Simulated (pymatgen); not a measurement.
# X-ray and neutron powder patterns of Sc₃FeC₄

Sc₃FeC₄ (space group Immm, No. 71), with a = 3.369 Å, b = 4.382 Å and c = 12.096 Å. Both patterns were computed from this one structure by kinematic theory, for Ag Kα radiation (0.5609 Å) and neutrons of 2.41 Å (nuclear scattering alone). The axis Q = 4π sin θ/λ doesn’t depend on the wavelength, so lines of the same planes stand at the same place.

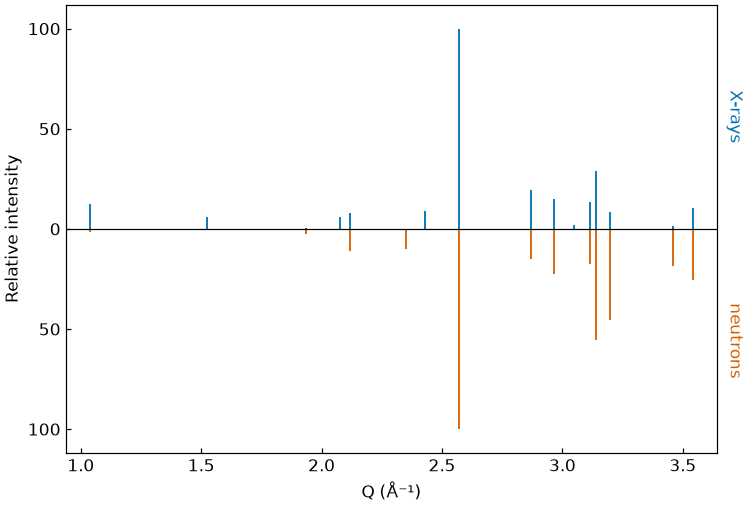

(112), at d = 2.443 Å, is the strongest line with both in the range shown. (105) goes from 8 % with X-rays to 46 % with neutrons. X-rays scatter from electrons, so Fe with 26 of them outweighs C with 6, and the atoms' scattering falls off towards high Q. Neutrons scatter from nuclei, without such a fall-off, and with scattering lengths that have nothing to do with the number of electrons: 9.4 fm for Fe, 12.3 fm for Sc and 6.6 fm for C. Both patterns are scaled to their strongest line in the range shown; lines under about 0.5 % are missing.

Run times and hardware (pymatgen, Sc3FeC4), all on 1 thread of Arm Neoverse V1, shared host:

| run | wall time |
| --- | --- |
| X-ray powder pattern | 1.5 s |
| neutron powder pattern | 1.4 s |
